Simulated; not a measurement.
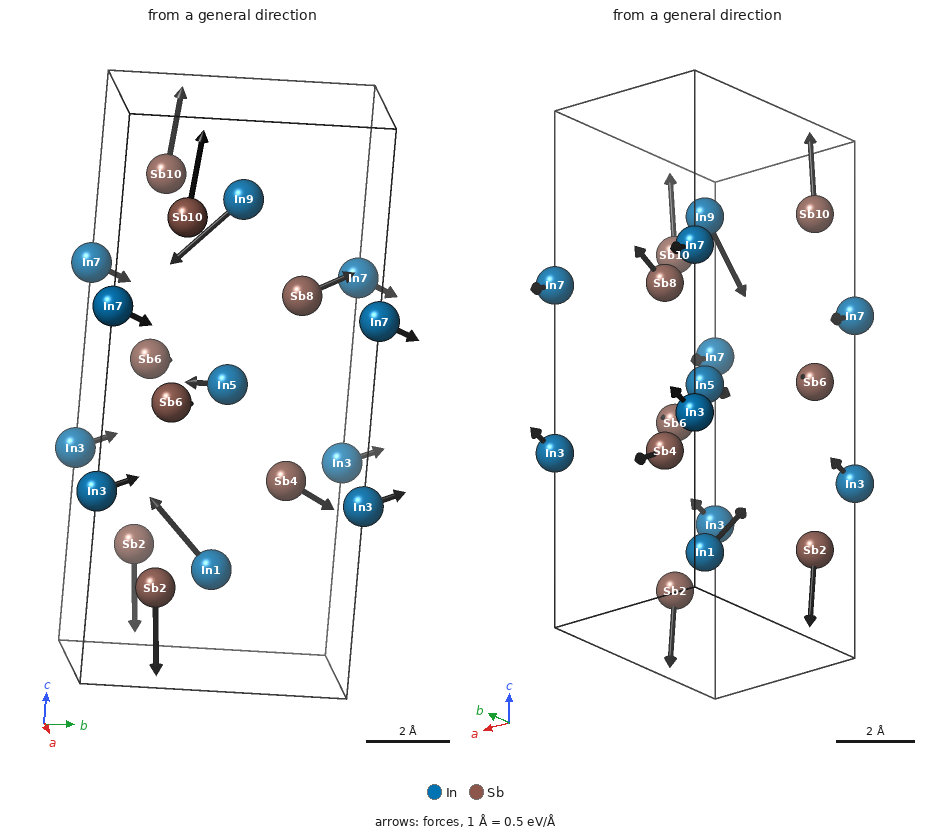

Spheres-only representation of a periodic structure, projected from two general directions. The wireframe shows the simulation cell. The arrows are the computed forces on the atoms.

System: InSb. All computed values are from DFT r2SCAN, scalar-relativistic, plane waves, PAW. Settings: plane-wave cutoff 500 eV, an 8×6×1 sampling of the Brillouin zone, Gaussian smearing of 0.1 eV, no spin polarisation.

Judging by the arrows, is the geometry relaxed?

No. The atoms still feel forces of up to about 0.97 eV/Å, far above a usual threshold of 0.01 to 0.03 eV/Å.

Provenance: a structure as deposited in the Crystallography Open Database, from which a slab was cut. Earlier steps of the study, as a rule a relaxation of our own, may have changed the cell and positions, so they can lie some per cent off the listed ones. It went into a calculation with the program.

Run time: the r2SCAN single point behind this (10 atoms in its input) took 30 s (wall time) on 2 threads of AMD EPYC 9R45 (Zen 5), with a peak memory of 1.7 GiB. The host was shared with other jobs. The program was a development build.
